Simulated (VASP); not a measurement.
# Run report: TaAgO3, geometry relaxation (part 1 of 3)

The run: geometry relaxation of TaAgO3 (R3c, 10 atoms in the cell). Method and program: Kohn-Sham DFT of a periodic cell, PBEsol, VASP PAW PBE potentials, recommended, no spin polarisation (VASP 6.6.1).

The structure derives from an entry of the Crystallography Open Database.

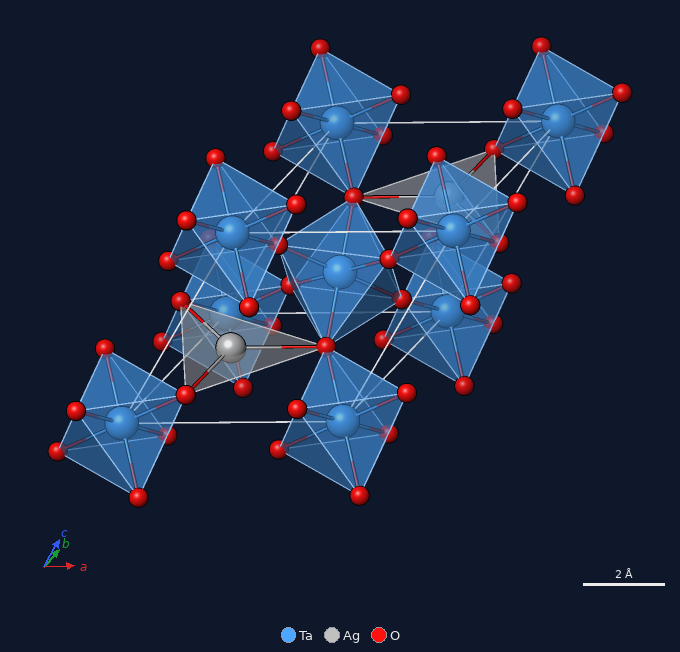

The input geometry (polyhedral view of the reduced cell, seen at an oblique angle; polyhedra are completed across the faces of the cell).

**INCAR**
```
SYSTEM = TaAgO3
PREC     = Accurate       ! precision mode
ENCUT    = 600            ! plane-wave cutoff, eV
EDIFF    = 1E-7           ! SCF threshold, eV
ISMEAR   = 0              ! smearing method
SIGMA    = 0.03           ! smearing width, eV
LREAL    = .FALSE.        ! projectors in reciprocal space
LASPH    = .TRUE.         ! aspherical terms in the spheres
NELM     = 80             ! most SCF steps
ALGO     = Normal         ! electronic algorithm
ISIF     = 3              ! what is computed and relaxed
LWAVE    = .FALSE.        ! write WAVECAR
LCHARG   = .FALSE.        ! write CHGCAR
GGA      = PS             ! functional
IBRION   = 2              ! ionic algorithm
NSW      = 90             ! ionic steps
EDIFFG   = -0.005         ! ionic threshold
KPAR     = 8
```

**KPOINTS**
```
regular mesh
0
G
  6 6 6
  0 0 0
```

**POSCAR**
```
TaAgO3                                  
1.0
    2.7380990007      1.5808421952      4.6058318215
   -2.7380990007      1.5808421952      4.6058318215
    0.0000000000     -3.1616843903      4.6058318215
  Ta              Ag              O             
     2     2     6
Direct
     0.0006636325644092    0.0006636325644092    0.0006636325644091
     0.5006636325644090    0.5006636325644090    0.5006636325644090
     0.2501978702565821    0.2501978702565821    0.2501978702565822
     0.7501978702565824    0.7501978702565824    0.7501978702565822
     0.8195806521739665    0.6815160582610260    0.2502417867440185
     0.2502417867440183    0.8195806521739660    0.6815160582610265
     0.6815160582610260    0.2502417867440186    0.8195806521739658
     0.7502417867440188    0.1815160582610259    0.3195806521739659
     0.1815160582610258    0.3195806521739664    0.7502417867440184
     0.3195806521739661    0.7502417867440181    0.1815160582610263
```

Command:
```bash
cat potpaw_PBE.64/Ta_pv/POTCAR potpaw_PBE.64/Ag/POTCAR potpaw_PBE.64/O/POTCAR > POTCAR
mpirun -np 8 vasp_std > vasp.out
```

**OSZICAR**
```
N       E                     dE             d eps       ncg     rms          rms(c)
DAV:   1     0.792487085132E+03    0.79249E+03   -0.47620E+04  3072   0.190E+03
DAV:   2    -0.330299133697E+02   -0.82552E+03   -0.78832E+03  3480   0.485E+02
DAV:   3    -0.966978929001E+02   -0.63668E+02   -0.62894E+02  3608   0.133E+02
DAV:   4    -0.979421246641E+02   -0.12442E+01   -0.12394E+01  3512   0.195E+01
DAV:   5    -0.979649882016E+02   -0.22864E-01   -0.22854E-01  3424   0.246E+00    0.477E+01
DAV:   6    -0.836649814508E+02    0.14300E+02   -0.75191E+01  3736   0.486E+01    0.198E+01
DAV:   7    -0.832283495124E+02    0.43663E+00   -0.41135E+00  3272   0.138E+01    0.127E+01
DAV:   8    -0.831058783739E+02    0.12247E+00   -0.10619E+00  3440   0.618E+00    0.221E+00
DAV:   9    -0.830740305321E+02    0.31848E-01   -0.97798E-02  3360   0.193E+00    0.611E-01
DAV:  10    -0.830706307486E+02    0.33998E-02   -0.30131E-02  3448   0.102E+00    0.167E-01
DAV:  11    -0.830703903983E+02    0.24035E-03   -0.21251E-03  3344   0.287E-01    0.755E-02
DAV:  12    -0.830703786247E+02    0.11774E-04   -0.87302E-05  3392   0.576E-02    0.501E-02
DAV:  13    -0.830703538683E+02    0.24756E-04   -0.10741E-04  3432   0.643E-02    0.151E-02
DAV:  14    -0.830703540147E+02   -0.14637E-06   -0.10196E-05  3280   0.171E-02    0.353E-03
DAV:  15    -0.830703537670E+02    0.24773E-06   -0.56582E-07  3512   0.385E-03    0.158E-03
DAV:  16    -0.830703536683E+02    0.98733E-07   -0.36423E-08  1600   0.131E-03
   1 F= -.83070354E+02 E0= -.83070354E+02  d E =-.830704E+02
       N       E                     dE             d eps       ncg     rms          rms(c)
DAV:   1    -0.830703674968E+02   -0.13730E-04   -0.50385E-03  3088   0.374E-01    0.210E-02
DAV:   2    -0.830703692531E+02   -0.17563E-05   -0.10674E-04  3400   0.561E-02    0.102E-02
DAV:   3    -0.830703679856E+02    0.12675E-05   -0.32375E-06  4016   0.106E-02    0.456E-03
DAV:   4    -0.830703678458E+02    0.13986E-06   -0.81716E-07  3448   0.527E-03    0.134E-03
DAV:   5    -0.830703679053E+02   -0.59505E-07   -0.84234E-08  1592   0.174E-03
   2 F= -.83070368E+02 E0= -.83070368E+02  d E =-.142370E-04
       N       E                     dE             d eps       ncg     rms          rms(c)
DAV:   1    -0.830703714806E+02   -0.36349E-05   -0.36843E-03  3072   0.320E-01    0.179E-02
DAV:   2    -0.830703727333E+02   -0.12527E-05   -0.78245E-05  3408   0.480E-02    0.863E-03
DAV:   3    -0.830703718285E+02    0.90485E-06   -0.23746E-06  3992   0.905E-03    0.390E-03
DAV:   4    -0.830703717509E+02    0.77596E-07   -0.59524E-07  3448   0.450E-03
   3 F= -.83070372E+02 E0= -.83070372E+02  d E =-.180826E-04
       N       E                     dE             d eps       ncg     rms          rms(c)
DAV:   1    -0.830704029394E+02   -0.31111E-04   -0.58752E-03  3072   0.396E-01    0.531E-02
DAV:   2    -0.830703832382E+02    0.19701E-04   -0.24040E-04  3072   0.912E-02    0.226E-02
DAV:   3    -0.830703790371E+02    0.42011E-05   -0.76183E-06  3552   0.189E-02    0.947E-03
DAV:   4    -0.830703778714E+02    0.11657E-05   -0.16382E-06  3344   0.709E-03    0.286E-03
DAV:   5    -0.830703775820E+02    0.28942E-06   -0.99907E-08  1856   0.259E-03    0.149E-03
DAV:   6    -0.830703773858E+02    0.19621E-06   -0.59957E-08  1536   0.141E-03    0.313E-04
DAV:   7    -0.830703773884E+02   -0.26539E-08   -0.10120E-08  1536   0.543E-04
   4 F= -.83070377E+02 E0= -.83070377E+02  d E =-.563753E-05
```

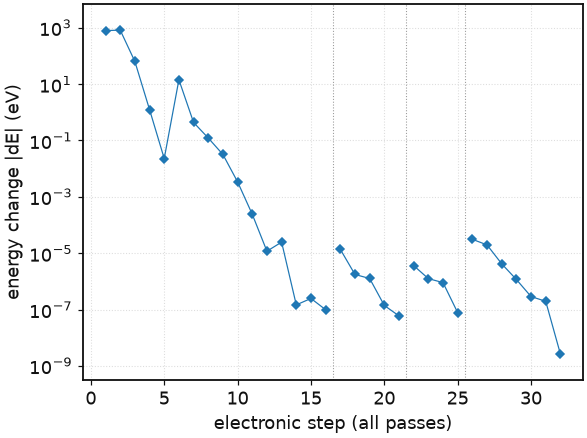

Convergence of the self-consistent field: energy change |dE| against the electronic step. Each stretch between dotted lines is the SCF of one geometry step of a relaxation. The 4 ionic steps take 4 to 16 electronic steps each. The density is held fixed in the first few steps, and dE rises again when its update begins.

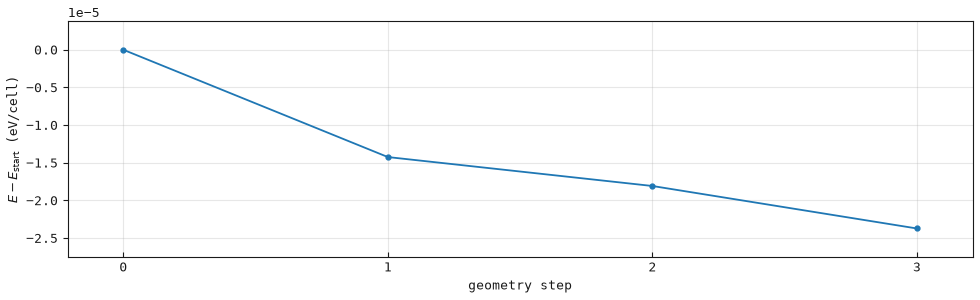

Progress of the relaxation, step by step (steps are counted from 0). The energy falls by next to nothing (0.0 meV per cell of the calculation) in 3 geometry steps. The largest force component goes from 0.0068 to 0.0048 eV/Å. The atoms keep their places relative to the cell (all moves are under 0.005 Å). The space group (tolerance 0.01 Å) goes from R3c (No. 161) to R-3c (No. 167). (Atoms are counted from 1 in the order of the input.)

**Parts of OUTCAR**
```
SYSTEM = TaAgO3
   PREC = Accurate
   ENCUT = 600
   EDIFF = 1E-7
   ISMEAR = 0
   LREAL = .FALSE.
   LASPH = .TRUE.
   NELM = 80
   ISIF = 3
   GGA = PS
   IBRION = 2
   NSW = 90
   EDIFFG = -0.005

 ion  position               nearest neighbor table
   1  0.001  0.001  0.001-  10 1.99   8 1.99   9 1.99   7 1.99   6 1.99   5 1.99   4 3.36   4 3.36
                             4 3.36   3 3.37   3 3.37   3 3.37   3 3.45   4 3.46
   2  0.501  0.501  0.501-   6 1.99   7 1.99   5 1.99   8 1.99  10 1.99   9 1.99   3 3.36   3 3.36
                             3 3.36   4 3.37   4 3.37   4 3.37   4 3.45   3 3.46
   3  0.250  0.250  0.250-   5 2.36   7 2.36   6 2.36   2 3.36   2 3.36   2 3.36   1 3.37   1 3.37
                             1 3.37   1 3.45   2 3.46
   4  0.750  0.750  0.750-   9 2.36   8 2.36  10 2.36   1 3.36   1 3.36   1 3.36   2 3.37   2 3.37
                             2 3.37   2 3.45   1 3.46
   5  0.820  0.682  0.250-   2 1.99   1 1.99   3 2.36
   6  0.250  0.820  0.682-   2 1.99   1 1.99   3 2.36
   7  0.682  0.250  0.820-   2 1.99   1 1.99   3 2.36
   8  0.750  0.182  0.320-   1 1.99   2 1.99   4 2.36
   9  0.182  0.320  0.750-   1 1.99   2 1.99   4 2.36
  10  0.320  0.750  0.182-   1 1.99   2 1.99   4 2.36

  LATTYP: Found a trigonal (rhomboedric) cell.
 ALAT       =     5.5865852676
 COS(alpha) =     0.5195641292

  Lattice vectors:

 A1 = (   2.7380990007,   1.5808421952,   4.6058318215)
 A2 = (  -2.7380990007,   1.5808421952,   4.6058318215)
 A3 = (   0.0000000000,  -3.1616843903,   4.6058318215)

Analysis of symmetry for initial positions (statically):
=====================================================================
 Subroutine PRICEL returns:
 Original cell was already a primitive cell.

 Routine SETGRP: Setting up the symmetry group for a
 trigonal (rhombohedral) supercell.

 Subroutine GETGRP returns: Found  6 space group operations
 (whereof  3 operations were pure point group operations)
 out of a pool of 12 trial point group operations.

The static configuration has the point symmetry C_3 .
 The point group associated with its full space group is C_3v.

Analysis of symmetry for dynamics (positions and initial velocities):
=====================================================================
 Subroutine PRICEL returns:
 Original cell was already a primitive cell.

 Routine SETGRP: Setting up the symmetry group for a
 trigonal (rhombohedral) supercell.

 Subroutine GETGRP returns: Found  6 space group operations
 (whereof  3 operations were pure point group operations)
 out of a pool of 12 trial point group operations.

The dynamic configuration has the point symmetry C_3 .
 The point group associated with its full space group is C_3v.

 Subroutine INISYM returns: Found  6 space group operations
 (whereof  3 operations are pure point group operations),
 and found     1 'primitive' translations

----------------------------------------------------------------------------------------

                                     Primitive cell

  volume of cell :     119.6181

  direct lattice vectors                    reciprocal lattice vectors
     2.738099001  1.580842195  4.605831821     0.182608445  0.105429035  0.072372016
    -2.738099001  1.580842195  4.605831821    -0.182608445  0.105429035  0.072372016
     0.000000000 -3.161684390  4.605831821     0.000000000 -0.210858069  0.072372016

  length of vectors
     5.586585268  5.586585268  5.586585268     0.222932353  0.222932353  0.222932353

  position of ions in fractional coordinates (direct lattice)
     0.000663633  0.000663633  0.000663633
     0.500663633  0.500663633  0.500663633
     0.250197870  0.250197870  0.250197870
     0.750197870  0.750197870  0.750197870
     0.819580652  0.681516058  0.250241787
     0.250241787  0.819580652  0.681516058
     0.681516058  0.250241787  0.819580652
     0.750241787  0.181516058  0.319580652
     0.181516058  0.319580652  0.750241787
     0.319580652  0.750241787  0.181516058

  ion indices of the primitive-cell ions
   primitive index   ion index
                 1           1
                 2           2
                 3           3
                 4           4
                 5           5
                 6           6
                 7           7
                 8           8
                 9           9
                10          10

----------------------------------------------------------------------------------------

 KPOINTS: regular mesh

Automatic generation of k-mesh.
 Grid dimensions read from file:
 generate k-points for:    6    6    6

 Generating k-lattice:

  Cartesian coordinates                     Fractional coordinates (reciprocal lattice)
     0.030434741  0.017571506  0.012062003     0.166666667  0.000000000 -0.000000000
    -0.030434741  0.017571506  0.012062003     0.000000000  0.166666667 -0.000000000
     0.000000000 -0.035143012  0.012062003    -0.000000000 -0.000000000  0.166666667

  Length of vectors
     0.037155392  0.037155392  0.037155392

  Shift w.r.t. Gamma in fractional coordinates (k-lattice)
     0.000000000  0.000000000  0.000000000

 Subroutine IBZKPT returns following result:
 ===========================================

 Found     32 irreducible k-points:

 Following reciprocal coordinates:
            Coordinates               Weight
  0.000000  0.000000  0.000000      1.000000
  0.166667  0.000000  0.000000      6.000000
  0.333333  0.000000 -0.000000      6.000000
  0.500000  0.000000  0.000000      3.000000
  0.166667  0.166667  0.000000      6.000000
  0.333333  0.166667  0.000000     12.000000
  0.500000  0.166667  0.000000     12.000000
 -0.333333  0.166667  0.000000     12.000000
 -0.166667  0.166667  0.000000      6.000000
  0.333333  0.333333 -0.000000      6.000000
  0.500000  0.333333 -0.000000     12.000000
 -0.333333  0.333333  0.000000      6.000000
  0.500000  0.500000  0.000000      3.000000
  0.166667  0.166667  0.166667      2.000000
  0.333333  0.166667  0.166667      6.000000
  0.500000  0.166667  0.166667      6.000000
 -0.333333  0.166667  0.166667      6.000000
 -0.166667  0.166667  0.166667      6.000000
  0.333333  0.333333  0.166667      6.000000
  0.500000  0.333333  0.166667     12.000000
 -0.333333  0.333333  0.166667     12.000000
 -0.166667  0.333333  0.166667     12.000000
  0.500000  0.500000  0.166667      6.000000
 -0.333333  0.500000  0.166667     12.000000
 [... further k-points ...]
```

Cost: the PBEsol cell relaxation behind this (10 atoms in its input) took 91 s of wall time on 8 MPI ranks of Intel Xeon Platinum 8488C (Sapphire Rapids). The host was shared with other jobs, which can slow a run.
